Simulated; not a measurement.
# Ca₂Ge seen along its three axes

Ca₂Ge (space group Pnma, No. 62), with a = 7.514 Å, b = 4.807 Å and c = 8.954 Å. Cell and atoms were relaxed with PBEsol.

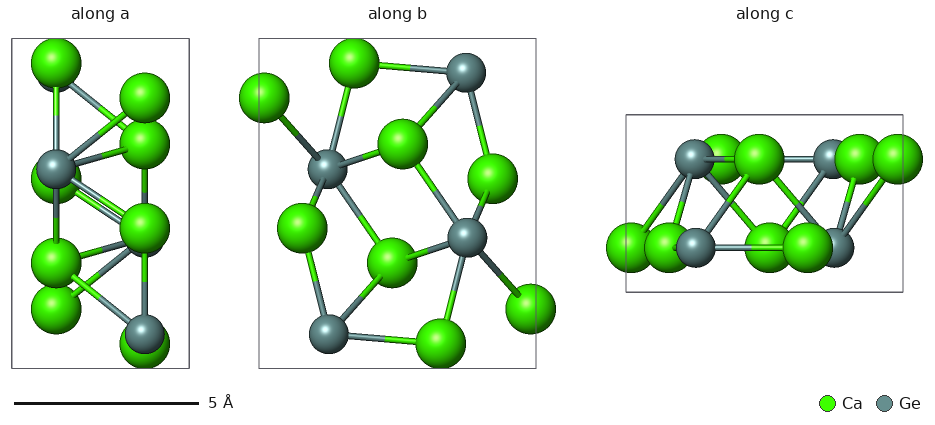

All three outlines are rectangles: b and c (4.81 by 8.95 Å) down a, a and c (7.51 by 8.95 Å) down b and a and b (7.51 by 4.81 Å) down c.

Whether Ca₂Ge takes this structure at room conditions isn't tested here.

The run (cell relaxation, PBEsol, Ca2Ge, 12 atoms, k-mesh 4×6×4, cutoff 1061.2 eV) took 14 min on 4 threads of Arm Neoverse N1, shared host.
